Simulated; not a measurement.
# TiNH₂ (doublet): PBE, BLYP, r2SCAN, PBE0, B3LYP over vertical spin and charge gaps and displaced geometries, def2-SVP

How well do these functionals follow the top wave-function level for TiNH₂ (doublet) over vertical spin and charge gaps and displaced geometries?

Method: def2-SVP, all electrons in the functionals; program: unnamed code, Gaussian basis.

Plan: PBE, BLYP, r2SCAN, PBE0, B3LYP, at charge 0, doublet; charge 0, quartet; charge 1, singlet; charge 1, triplet; displaced geometry v1; displaced geometry v2 (not every functional at every point).

24 further runs of the same task are left out: 7 for a known fault of the program, 5 that didn't finish, 12 set aside as unsound or not needed.

## (1) The geometry

The geometry is a PBE0/def2-TZVP stationary point (not a proven minimum).

4 atoms, charge 0, spin multiplicity 2.

Atoms are counted from 1 here; the program's logs count them from 0.

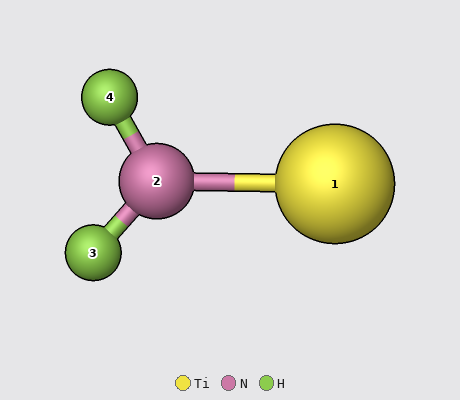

The structure; titanium yellow, nitrogen pink, hydrogen green; atoms are numbered from 1 in the order of the file.

No dispersion term is added. B3LYP takes the VWN-RPA correlation.

The geometry shown and the zero of energy belong to the point charge 0, doublet. The yardstick, UCCSD(T), and other wave-function levels (R restricted, U unrestricted, valence and pair active spaces) come from earlier runs.

## (2) PBE, charge 0, doublet

File in.yaml:

```yaml
crystal:
  periodic: [false, false, false]
  atoms:
    - {symbol: Ti, position_ang: [0.000000, 0.000058, 0.488624]}
    - {symbol: N, position_ang: [0.000000, 0.006608, -1.386218]}
    - {symbol: H, position_ang: [0.000000, 0.775484, -2.042665]}
    - {symbol: H, position_ang: [0.000000, -0.870061, -1.898661]}
basis:
  gaussian: {orbitals: def2-SVP}
magnetization: {spin_polarized: true, initial_magnetization: 1}
hamiltonian: {xc: {name: PBE}}
output: {orbitals: {seedname: orbitals}}
```

Started as:

```
$ dft run in.yaml --threads 1 --pin off --events-out ev --progress --plain --max-ram 2393MiB
```

Log, cut to the lines that bear on the results:

```text
Functional definition: PBE
  name "PBE"
  cite "Perdew, Burke & Ernzerhof, Phys. Rev. Lett. 77, 3865 (1996) doi:10.1103/PhysRevLett.77.3865"
  parent pbe
[...]
668 factors; their error is unknown
[...]
mean field -24623.44487806 eV, -904.8949088985 hartree, gradient 1.5e-6 eV, S^2 1.225405; 4 other end points of the search recorded, 0 dependent functions left out
reference -24623.44492859 eV, -904.8949107553 hartree; 16, 15 occupied and 39, 40 virtual orbitals, 668 factors
Total energy: -24623.44492859 eV, -904.8949107553 hartree
```

It took 38 s on 1 thread of Arm Neoverse V2, shared host.

From the report: ⟨S²⟩ of the determinant 1.225 (pure doublet: 0.75).

## (3) PBE, charge 0, quartet

Edit in.yaml of step 2 so:

```diff
@@ -9,3 +9,3 @@
   gaussian: {orbitals: def2-SVP}
-magnetization: {spin_polarized: true, initial_magnetization: 1}
+magnetization: {spin_polarized: true, initial_magnetization: 3}
 hamiltonian: {xc: {name: PBE}}
```

The command is unchanged.

Log, cut to the lines that bear on the results:

```text
Functional definition: PBE
  name "PBE"
  cite "Perdew, Burke & Ernzerhof, Phys. Rev. Lett. 77, 3865 (1996) doi:10.1103/PhysRevLett.77.3865"
  parent pbe
[...]
668 factors; their error is unknown
[...]
mean field -24623.56843995 eV, -904.8994497140 hartree, gradient 8.4e-6 eV, S^2 3.759966; 5 other end points of the search recorded, 0 dependent functions left out
reference -24623.56850093 eV, -904.8994519548 hartree; 17, 14 occupied and 38, 41 virtual orbitals, 668 factors
Total energy: -24623.56850093 eV, -904.8994519548 hartree
```

Wall time 27 s (1 thread of Arm Neoverse V2, shared host).

From the report: ⟨S²⟩ of the determinant 3.760 (pure quartet: 3.75).

From charge 0, doublet: -0.124 eV.

## (4) PBE, charge 1, singlet

Edit in.yaml of step 3 so:

```diff
@@ -9,3 +9,4 @@
   gaussian: {orbitals: def2-SVP}
-magnetization: {spin_polarized: true, initial_magnetization: 3}
+total_charge: 1
+magnetization: {spin_polarized: true, initial_magnetization: 0}
 hamiltonian: {xc: {name: PBE}}
```

Same command.

Log, cut to the lines that bear on the results:

```text
Functional definition: PBE
  name "PBE"
  cite "Perdew, Burke & Ernzerhof, Phys. Rev. Lett. 77, 3865 (1996) doi:10.1103/PhysRevLett.77.3865"
  parent pbe
[...]
668 factors; their error is unknown
[...]
mean field -24617.25878264 eV, -904.6675740849 hartree, gradient 5.2e-6 eV, S^2 0.999728; 12 other end points of the search recorded, 0 dependent functions left out
reference -24617.25883132 eV, -904.6675758737 hartree; 15, 15 occupied and 40, 40 virtual orbitals, 668 factors
Total energy: -24617.25883132 eV, -904.6675758737 hartree
```

It took 50 s on 1 thread of Arm Neoverse V2, shared host.

From the report: ⟨S²⟩ of the determinant 1.000 (pure singlet: 0.00). The determinant is far from a pure spin state, so its energy mixes those of several spin states (harmless only where they are near-degenerate, as at dissociation).

From charge 0, doublet: +6.186 eV.

## (5) PBE, charge 1, triplet

Edit in.yaml of step 4 so:

```diff
@@ -10,3 +10,3 @@
 total_charge: 1
-magnetization: {spin_polarized: true, initial_magnetization: 0}
+magnetization: {spin_polarized: true, initial_magnetization: 2}
 hamiltonian: {xc: {name: PBE}}
```

The command is unchanged.

Log, cut to the lines that bear on the results:

```text
Functional definition: PBE
  name "PBE"
  cite "Perdew, Burke & Ernzerhof, Phys. Rev. Lett. 77, 3865 (1996) doi:10.1103/PhysRevLett.77.3865"
  parent pbe
[...]
668 factors; their error is unknown
[...]
mean field -24617.66178820 eV, -904.6823842661 hartree, gradient 7.2e-6 eV, S^2 2.022177; 11 other end points of the search recorded, 0 dependent functions left out
reference -24617.66183846 eV, -904.6823861130 hartree; 16, 14 occupied and 39, 41 virtual orbitals, 668 factors
Total energy: -24617.66183846 eV, -904.6823861130 hartree
```

It took 26 s on 1 thread of Arm Neoverse V2, shared host.

From the report: ⟨S²⟩ of the determinant 2.022 (pure triplet: 2.00).

From charge 0, doublet: +5.783 eV.

## (6) PBE, displaced geometry v1

File in.yaml:

```yaml
crystal:
  periodic: [false, false, false]
  atoms:
    - {symbol: Ti, position_ang: [0.000317, 0.003226, 0.492295]}
    - {symbol: N, position_ang: [-0.000516, -0.006367, -1.393700]}
    - {symbol: H, position_ang: [0.047448, 0.821819, -2.092760]}
    - {symbol: H, position_ang: [-0.055329, -0.886540, -1.918954]}
basis:
  gaussian: {orbitals: def2-SVP}
magnetization: {spin_polarized: true, initial_magnetization: 1}
hamiltonian: {xc: {name: PBE}}
output: {orbitals: {seedname: orbitals}}
```

The command is unchanged.

Log, cut to the lines that bear on the results:

```text
Functional definition: PBE
  name "PBE"
  cite "Perdew, Burke & Ernzerhof, Phys. Rev. Lett. 77, 3865 (1996) doi:10.1103/PhysRevLett.77.3865"
  parent pbe
[...]
668 factors; their error is unknown
[...]
mean field -24623.38675261 eV, -904.8927728274 hartree, gradient 5.9e-6 eV, S^2 1.246458; 9 other end points of the search recorded, 0 dependent functions left out
reference -24623.38680346 eV, -904.8927746962 hartree; 16, 15 occupied and 39, 40 virtual orbitals, 668 factors
Total energy: -24623.38680346 eV, -904.8927746962 hartree
```

Wall time 50 s (1 thread of Arm Neoverse V2, shared host).

From the report: ⟨S²⟩ of the determinant 1.246 (pure doublet: 0.75).

From charge 0, doublet: +0.058 eV.

## (7) PBE, displaced geometry v2

File in.yaml:

```yaml
crystal:
  periodic: [false, false, false]
  atoms:
    - {symbol: Ti, position_ang: [0.037619, -0.000147, 0.485687]}
    - {symbol: N, position_ang: [-0.127255, 0.014777, -1.377561]}
    - {symbol: H, position_ang: [-0.050634, 0.751229, -2.042188]}
    - {symbol: H, position_ang: [0.032474, -0.949586, -1.879970]}
basis:
  gaussian: {orbitals: def2-SVP}
magnetization: {spin_polarized: true, initial_magnetization: 1}
hamiltonian: {xc: {name: PBE}}
output: {orbitals: {seedname: orbitals}}
```

Same command.

Log, cut to the lines that bear on the results:

```text
Functional definition: PBE
  name "PBE"
  cite "Perdew, Burke & Ernzerhof, Phys. Rev. Lett. 77, 3865 (1996) doi:10.1103/PhysRevLett.77.3865"
  parent pbe
[...]
668 factors; their error is unknown
[...]
mean field -24623.34209928 eV, -904.8911318478 hartree, gradient 1.7e-6 eV, S^2 1.217795; 20 other end points of the search recorded, 0 dependent functions left out
reference -24623.34215012 eV, -904.8911337162 hartree; 16, 15 occupied and 39, 40 virtual orbitals, 668 factors
Total energy: -24623.34215012 eV, -904.8911337162 hartree
```

It took 81 s on 1 thread of Arm Neoverse V2, shared host.

From the report: ⟨S²⟩ of the determinant 1.218 (pure doublet: 0.75).

From charge 0, doublet: +0.103 eV.

## (8) BLYP, charge 0, doublet

File in.yaml:

```yaml
crystal:
  periodic: [false, false, false]
  atoms:
    - {symbol: Ti, position_ang: [0.000000, 0.000058, 0.488624]}
    - {symbol: N, position_ang: [0.000000, 0.006608, -1.386218]}
    - {symbol: H, position_ang: [0.000000, 0.775484, -2.042665]}
    - {symbol: H, position_ang: [0.000000, -0.870061, -1.898661]}
basis:
  gaussian: {orbitals: def2-SVP}
magnetization: {spin_polarized: true, initial_magnetization: 1}
hamiltonian: {xc: {name: BLYP}}
```

Same command.

Log, cut to the lines that bear on the results:

```text
Functional definition: BLYP
  name "BLYP"
  cite "Becke, Phys. Rev. A 38, 3098 (1988) doi:10.1103/PhysRevA.38.3098"
  cite "Lee, Yang & Parr, Phys. Rev. B 37, 785 (1988) doi:10.1103/PhysRevB.37.785"
[...]
668 factors; their error is unknown
[...]
mean field -24631.70906537 eV, -905.1986121802 hartree, gradient 4.4e-6 eV, S^2 1.137607; 9 other end points of the search recorded, 0 dependent functions left out
reference -24631.70934946 eV, -905.1986226203 hartree; 16, 15 occupied and 39, 40 virtual orbitals, 668 factors
Total energy: -24631.70934946 eV, -905.1986226203 hartree
```

Wall time 40 s (1 thread of Arm Neoverse V2, shared host).

From the report: ⟨S²⟩ of the determinant 1.138 (pure doublet: 0.75).

## (9) BLYP, charge 0, quartet

Edit in.yaml of step 8 so:

```diff
@@ -9,3 +9,3 @@
   gaussian: {orbitals: def2-SVP}
-magnetization: {spin_polarized: true, initial_magnetization: 1}
+magnetization: {spin_polarized: true, initial_magnetization: 3}
 hamiltonian: {xc: {name: BLYP}}
```

Launched as before.

Log, cut to the lines that bear on the results:

```text
Functional definition: BLYP
  name "BLYP"
  cite "Becke, Phys. Rev. A 38, 3098 (1988) doi:10.1103/PhysRevA.38.3098"
  cite "Lee, Yang & Parr, Phys. Rev. B 37, 785 (1988) doi:10.1103/PhysRevB.37.785"
[...]
668 factors; their error is unknown
[...]
mean field -24631.64988395 eV, -905.1964373034 hartree, gradient 2.9e-6 eV, S^2 3.756572; 5 other end points of the search recorded, 0 dependent functions left out
reference -24631.65017754 eV, -905.1964480926 hartree; 17, 14 occupied and 38, 41 virtual orbitals, 668 factors
Total energy: -24631.65017754 eV, -905.1964480926 hartree
```

Run time: 42 s. Hardware: 1 thread of Arm Neoverse V2, shared host.

From the report: ⟨S²⟩ of the determinant 3.757 (pure quartet: 3.75).

From charge 0, doublet: +0.059 eV.

## (10) BLYP, displaced geometry v2

File in.yaml:

```yaml
crystal:
  periodic: [false, false, false]
  atoms:
    - {symbol: Ti, position_ang: [0.037619, -0.000147, 0.485687]}
    - {symbol: N, position_ang: [-0.127255, 0.014777, -1.377561]}
    - {symbol: H, position_ang: [-0.050634, 0.751229, -2.042188]}
    - {symbol: H, position_ang: [0.032474, -0.949586, -1.879970]}
basis:
  gaussian: {orbitals: def2-SVP}
magnetization: {spin_polarized: true, initial_magnetization: 1}
hamiltonian: {xc: {name: BLYP}}
```

The command is unchanged.

Log, cut to the lines that bear on the results:

```text
Functional definition: BLYP
  name "BLYP"
  cite "Becke, Phys. Rev. A 38, 3098 (1988) doi:10.1103/PhysRevA.38.3098"
  cite "Lee, Yang & Parr, Phys. Rev. B 37, 785 (1988) doi:10.1103/PhysRevB.37.785"
[...]
668 factors; their error is unknown
[...]
mean field -24631.60992678 eV, -905.1949689042 hartree, gradient 8.4e-6 eV, S^2 1.132689; 10 other end points of the search recorded, 0 dependent functions left out
reference -24631.61021193 eV, -905.1949793834 hartree; 16, 15 occupied and 39, 40 virtual orbitals, 668 factors
Total energy: -24631.61021193 eV, -905.1949793834 hartree
```

It took 47 s on 1 thread of Arm Neoverse V2, shared host.

From the report: ⟨S²⟩ of the determinant 1.133 (pure doublet: 0.75).

From charge 0, doublet: +0.099 eV.

## (11) r2SCAN, charge 0, doublet

File in.yaml:

```yaml
crystal:
  periodic: [false, false, false]
  atoms:
    - {symbol: Ti, position_ang: [0.000000, 0.000058, 0.488624]}
    - {symbol: N, position_ang: [0.000000, 0.006608, -1.386218]}
    - {symbol: H, position_ang: [0.000000, 0.775484, -2.042665]}
    - {symbol: H, position_ang: [0.000000, -0.870061, -1.898661]}
basis:
  gaussian: {orbitals: def2-SVP}
magnetization: {spin_polarized: true, initial_magnetization: 1}
hamiltonian: {xc: {name: r2SCAN}}
```

Same command.

Log, cut to the lines that bear on the results:

```text
Functional definition: r2SCAN
  name "r2SCAN"
  cite "Furness, Kaplan, Ning, Perdew & Sun, J. Phys. Chem. Lett. 11, 8208 (2020) doi:10.1021/acs.jpclett.0c02405"
  cite "Furness, Kaplan, Ning, Perdew & Sun, J. Phys. Chem. Lett. 11, 9248 (2020) doi:10.1021/acs.jpclett.0c03077"
  parent r2scan
[...]
668 factors; their error is unknown
[...]
mean field -24629.67267666 eV, -905.1237762755 hartree, gradient 6.2e-6 eV, S^2 1.396485; 4 other end points of the search recorded, 0 dependent functions left out
reference -24629.67271984 eV, -905.1237778622 hartree; 16, 15 occupied and 39, 40 virtual orbitals, 668 factors
Total energy: -24629.67271984 eV, -905.1237778622 hartree
```

Wall time 87 s (1 thread of Arm Neoverse V2, shared host).

From the report: ⟨S²⟩ of the determinant 1.396 (pure doublet: 0.75). The determinant is far from a pure spin state, so its energy mixes those of several spin states (harmless only where they are near-degenerate, as at dissociation).

## (12) r2SCAN, charge 0, quartet

Edit in.yaml of step 11 so:

```diff
@@ -9,3 +9,4 @@
   gaussian: {orbitals: def2-SVP}
-magnetization: {spin_polarized: true, initial_magnetization: 1}
+magnetization: {spin_polarized: true, initial_magnetization: 3}
 hamiltonian: {xc: {name: r2SCAN}}
+output: {forces: true}
```

Launched as before.

Log:

```text
Functional definition: r2SCAN
  name "r2SCAN"
  cite "Furness, Kaplan, Ning, Perdew & Sun, J. Phys. Chem. Lett. 11, 8208 (2020) doi:10.1021/acs.jpclett.0c02405"
  cite "Furness, Kaplan, Ning, Perdew & Sun, J. Phys. Chem. Lett. 11, 9248 (2020) doi:10.1021/acs.jpclett.0c03077"
  parent r2scan
  parameter k0 = 0.174
  parameter k1 = 0.065
  parameter a1 = 4.9479
  exchange = r2scan_x(k0 = k0, k1 = k1, a1 = a1)
  correlation = r2scan_c
668 factors; their error is unknown
mean field evaluation 1: about -24616.7642 eV, gradient 4.7e1 eV
mean field evaluation 2: about -24560.3787 eV, gradient 9.1e1 eV
mean field evaluation 4: about -24629.8333 eV, gradient 5.6e0 eV
mean field evaluation 8: about -24630.0404 eV, gradient 5.2e-2 eV
mean field evaluation 16: about -24630.0119 eV, gradient 7.0e-3 eV
mean field evaluation 32: about -24630.0119 eV, gradient 9.9e-5 eV
mean field evaluation 64: about -24630.0187 eV, gradient 3.0e-3 eV
mean field evaluation 96: about -24630.0119 eV, gradient 6.1e-6 eV
mean field evaluation 128: about -24630.0119 eV, gradient 6.0e-4 eV
mean field evaluation 160: about -24630.0212 eV, gradient 3.4e-2 eV
mean field evaluation 192: about -24629.9954 eV, gradient 4.4e-1 eV
mean field -24630.01867275 eV, -905.1364913974 hartree, gradient 4.1e-9 eV, S^2 3.762172; 9 other end points of the search recorded, 0 dependent functions left out
the calculation of the forces begins
reference -24630.01871083 eV, -905.1364927966 hartree; 17, 14 occupied and 38, 41 virtual orbitals, 668 factors
Total energy: -24630.01871083 eV, -905.1364927966 hartree
Atom 0 at     0.000000     0.000058     0.488624 Å, force     0.000000     0.054115     0.676827 eV/Å
Atom 1 at     0.000000     0.006608    -1.386218 Å, force    -0.000000    -0.118208     0.124944 eV/Å
Atom 2 at     0.000000     0.775484    -2.042665 Å, force     0.000000     0.296764    -0.408726 eV/Å
Atom 3 at     0.000000    -0.870061    -1.898661 Å, force     0.000000    -0.232672    -0.393046 eV/Å
Dipole moment:    -0.000000    -0.018310     0.031880 e Å
```

It took 84 s on 1 thread of Arm Neoverse V2, shared host.

From the report: ⟨S²⟩ of the determinant 3.762 (pure quartet: 3.75).

From charge 0, doublet: -0.346 eV.

## (13) r2SCAN, charge 1, singlet

Edit in.yaml of step 12 so:

```diff
@@ -9,4 +9,4 @@
   gaussian: {orbitals: def2-SVP}
-magnetization: {spin_polarized: true, initial_magnetization: 3}
+total_charge: 1
+magnetization: {spin_polarized: true, initial_magnetization: 0}
 hamiltonian: {xc: {name: r2SCAN}}
-output: {forces: true}
```

Launched as before.

Log, cut to the lines that bear on the results:

```text
Functional definition: r2SCAN
  name "r2SCAN"
  cite "Furness, Kaplan, Ning, Perdew & Sun, J. Phys. Chem. Lett. 11, 8208 (2020) doi:10.1021/acs.jpclett.0c02405"
  cite "Furness, Kaplan, Ning, Perdew & Sun, J. Phys. Chem. Lett. 11, 9248 (2020) doi:10.1021/acs.jpclett.0c03077"
  parent r2scan
[...]
668 factors; their error is unknown
[...]
mean field -24623.53516085 eV, -904.8982267298 hartree, gradient 4.8e-6 eV, S^2 1.002179; 12 other end points of the search recorded, 0 dependent functions left out
reference -24623.53517722 eV, -904.8982273312 hartree; 15, 15 occupied and 40, 40 virtual orbitals, 668 factors
Total energy: -24623.53517722 eV, -904.8982273312 hartree
```

Run time: 81 s. Hardware: 1 thread of Arm Neoverse V2, shared host.

From the report: ⟨S²⟩ of the determinant 1.002 (pure singlet: 0.00). The determinant is far from a pure spin state, so its energy mixes those of several spin states (harmless only where they are near-degenerate, as at dissociation).

From charge 0, doublet: +6.138 eV.

## (14) r2SCAN, charge 1, triplet

Edit in.yaml of step 13 so:

```diff
@@ -10,3 +10,4 @@
 total_charge: 1
-magnetization: {spin_polarized: true, initial_magnetization: 0}
+magnetization: {spin_polarized: true, initial_magnetization: 2}
 hamiltonian: {xc: {name: r2SCAN}}
+output: {forces: true}
```

Launched as before.

Log:

```text
Functional definition: r2SCAN
  name "r2SCAN"
  cite "Furness, Kaplan, Ning, Perdew & Sun, J. Phys. Chem. Lett. 11, 8208 (2020) doi:10.1021/acs.jpclett.0c02405"
  cite "Furness, Kaplan, Ning, Perdew & Sun, J. Phys. Chem. Lett. 11, 9248 (2020) doi:10.1021/acs.jpclett.0c03077"
  parent r2scan
  parameter k0 = 0.174
  parameter k1 = 0.065
  parameter a1 = 4.9479
  exchange = r2scan_x(k0 = k0, k1 = k1, a1 = a1)
  correlation = r2scan_c
668 factors; their error is unknown
mean field evaluation 1: about -24601.1030 eV, gradient 7.1e1 eV
mean field evaluation 2: about -24367.4897 eV, gradient 1.4e2 eV
mean field evaluation 4: about -24514.7215 eV, gradient 1.5e2 eV
mean field evaluation 8: about -24623.9289 eV, gradient 7.4e-1 eV
mean field evaluation 16: about -24624.0582 eV, gradient 2.5e-5 eV
mean field evaluation 32: about -24624.0582 eV, gradient 1.5e-8 eV
mean field evaluation 64: about -24624.0275 eV, gradient 9.8e-1 eV
mean field evaluation 96: about -24623.2009 eV, gradient 7.8e-1 eV
mean field evaluation 128: about -24623.6831 eV, gradient 4.6e0 eV
mean field evaluation 160: about -24624.0275 eV, gradient 9.8e-1 eV
mean field -24624.05815458 eV, -904.9174463947 hartree, gradient 3.6e-9 eV, S^2 2.036199; 15 other end points of the search recorded, 0 dependent functions left out
the calculation of the forces begins
reference -24624.05817289 eV, -904.9174470676 hartree; 16, 14 occupied and 39, 41 virtual orbitals, 668 factors
Total energy: -24624.05817289 eV, -904.9174470676 hartree
Atom 0 at     0.000000     0.000058     0.488624 Å, force     0.000000    -0.016984    -0.668314 eV/Å
Atom 1 at     0.000000     0.006608    -1.386218 Å, force    -0.000000     0.101046     1.421087 eV/Å
Atom 2 at     0.000000     0.775484    -2.042665 Å, force     0.000000     0.346316    -0.427182 eV/Å
Atom 3 at     0.000000    -0.870061    -1.898661 Å, force     0.000000    -0.430378    -0.325591 eV/Å
Dipole moment:    -0.000000     0.074548     0.647042 e Å
```

It took 71 s on 1 thread of Arm Neoverse V2, shared host.

From the report: ⟨S²⟩ of the determinant 2.036 (pure triplet: 2.00).

From charge 0, doublet: +5.615 eV.

(Part 1 of 3 ends here.)
